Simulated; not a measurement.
# Relaxation around La on the Ca site in CaF₂

La on the Ca site in CaF₂, a crystal with space group Fm3̄m: charge state −1, in a supercell of 81 atoms whose total spin moment was set to 2 μB. The atoms were relaxed with PBEsol.

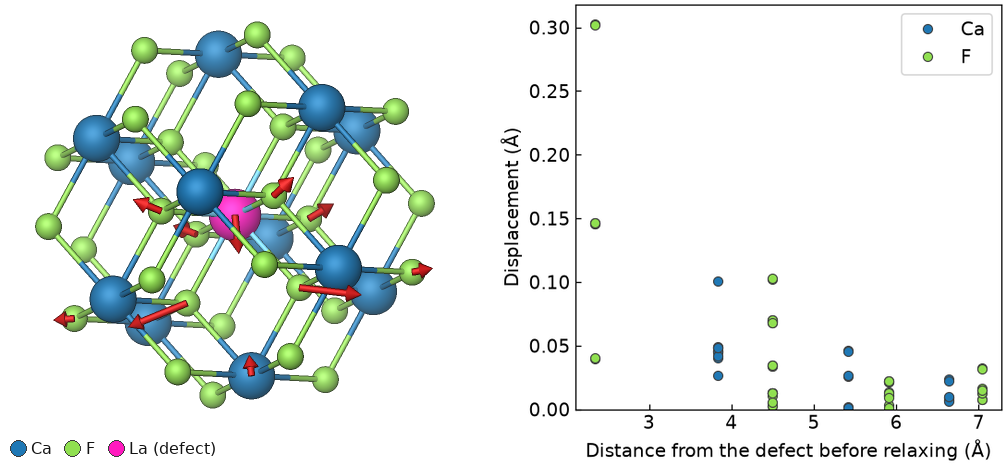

Left: the surroundings of the defect before relaxing, with arrows 5 times as long as the displacements. Right: how far each other atom moves.

The nearest neighbours of the La atom are eight F. Their distance from it grows from 2.35 to 2.48 Å on average. They don't all do so alike: afterwards they lie between 2.44 and 2.54 Å away. La itself leaves the site's centre by 0.19 Å. The largest displacement of another atom is 0.30 Å; beyond 5.7 Å, half the shortest distance between a defect and its periodic image, no atom moves by more than 0.04 Å.

The run (relaxation of atoms, PBEsol, spin-polarised, Ca26LaF54, 81 atoms, charge -1, k-mesh 1×1×1, cutoff 420 eV) took 7.2 min on 4 threads of Arm Neoverse V1, shared host.
